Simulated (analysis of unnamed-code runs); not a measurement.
# N_O in TiO₂: formation energy and charge states

N on an O site (N_O) in TiO₂ (I4₁/amd), in a supercell of 96 atoms, by PBEsol in SIESTA. Formation energies are given with chemical potentials of the pure elements. For O that is the O-rich limit. Other conditions shift all charge states alike, by an amount that depends on the compounds of N too. The solid line is the lowest formation energy, dotted lines continue each charge state, and the slope is the charge.

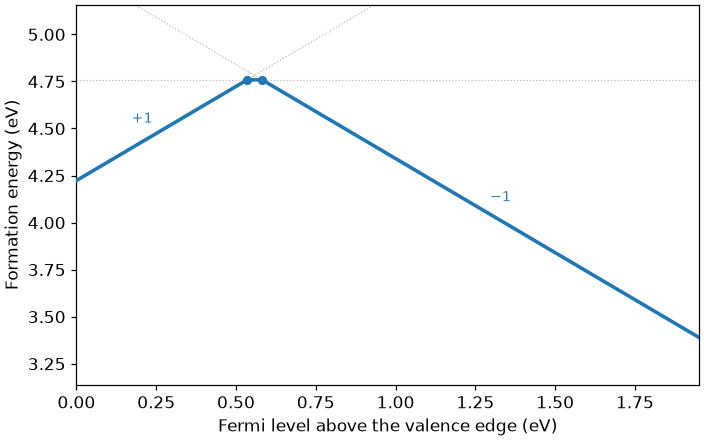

From the valence edge to the conduction edge the lowest charge state goes +1 → 0 → −1. The transition levels are ε(+1/0) = 0.53 eV and ε(0/−1) = 0.58 eV, counted from the valence edge.

| charge state | formation energy at the valence edge (eV) | at the conduction edge (eV) |
| --- | --- | --- |
| +1 | 4.22 | 6.18 |
| 0 | 4.76 | 4.76 |
| −1 | 5.34 | 3.39 |

Charge states from +1 to −1 were run. Charged states carry corrections for the periodic images and the potential's zero, of up to 0.03 eV. The gap of 1.95 eV is that of PBEsol, which is as a rule too small; with a hybrid functional levels can move by several tenths of an eV too. The chemical potential of N is that of the pure element; where a compound with the host's elements holds it more firmly, the true limit is lower, which raises all these energies alike and leaves the levels alone. Whether TiO₂ takes this structure at room conditions isn't tested here.

Values given without a source come from calculations.

Measured cost of this study's runs, whether or not they are used above (SIESTA, basis DZP), all on 4 MPI ranks of Arm Neoverse N1, shared host:

| run | level | formula | atoms | charge | runs | wall time |
| --- | --- | --- | --- | --- | --- | --- |
| SCF | PBEsol | TiO2 | 6 | 0 | 2 | 39 to 40 s each |
| SCF | PBEsol | TiO2 | 96 | 0 | 2 | 4 to 7.2 min each |
| relaxation | PBEsol | Ti32NO63 | 96 | -1 | 1 | 28 min |
| relaxation | PBEsol | Ti32NO63 | 96 | +1 | 1 | 53 min |
| relaxation | PBEsol, spin-polarised | Ti32NO63 | 96 | 0 | 1 | 59 min |
| relaxation | PBEsol, spin-polarised | Ti32NO63 | 96 | +1 | 1 | 69 min |
| SCF | PBEsol | Ti32NO63 | 96 | -1 | 1 | 9.9 min |
| SCF | PBEsol | Ti32NO63 | 96 | +1 | 1 | 9.9 min |
| SCF | PBEsol, spin-polarised | Ti32NO63 | 96 | 0 | 1 | 19 min |
| SCF | PBEsol, spin-polarised | Ti32NO63 | 96 | +1 | 1 | 19 min |
